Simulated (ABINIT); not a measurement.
# LiF: electron bands

LiF in the hexagonal space group P6₃mc; a = 3.061 Å and c = 4.807 Å. The plot shows bands calculated in ABINIT with the LDA functional (a plane-wave cutoff of 980 eV). Dots are the computed points. Zero is the top of the valence band.

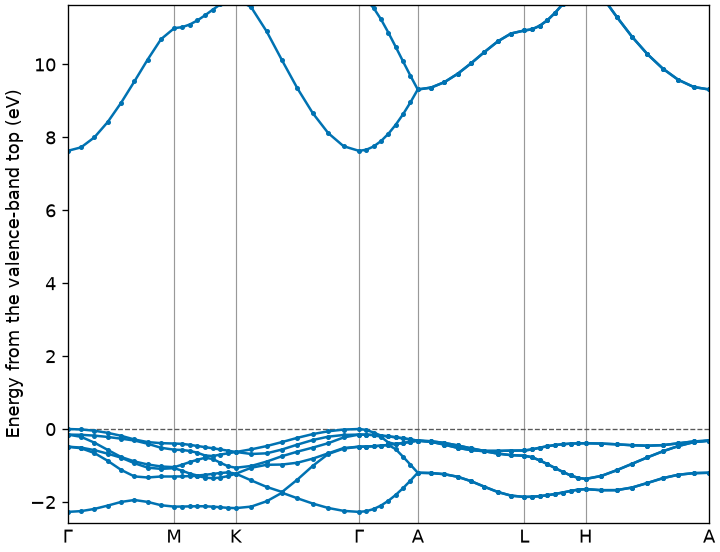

## Read from the plot

1. Where on the path does the valence band peak?
2. Where does the lowest empty state lie?
3. Is the gap on this path direct, and how large is it?

## Answers

1. At Γ.
2. At Γ.
3. Direct, 7.63 eV.

Gaps from LDA tend to fall short of measured ones, often by a third or more. LiF normally takes another structure (Fm3̄m).

Measured cost of this study's runs, whether or not they are used above (ABINIT, LDA, LiF, 4 atoms, cutoff 36 Ha), all on 4 MPI ranks of Arm Neoverse V1, shared host:

| run | k-mesh | wall time |
| --- | --- | --- |
| SCF | 6×6×4 | 7.6 s |
| bands | – | 9.9 s |

Each time is that of one step. Some steps read the files of earlier runs, which need not all be listed here.
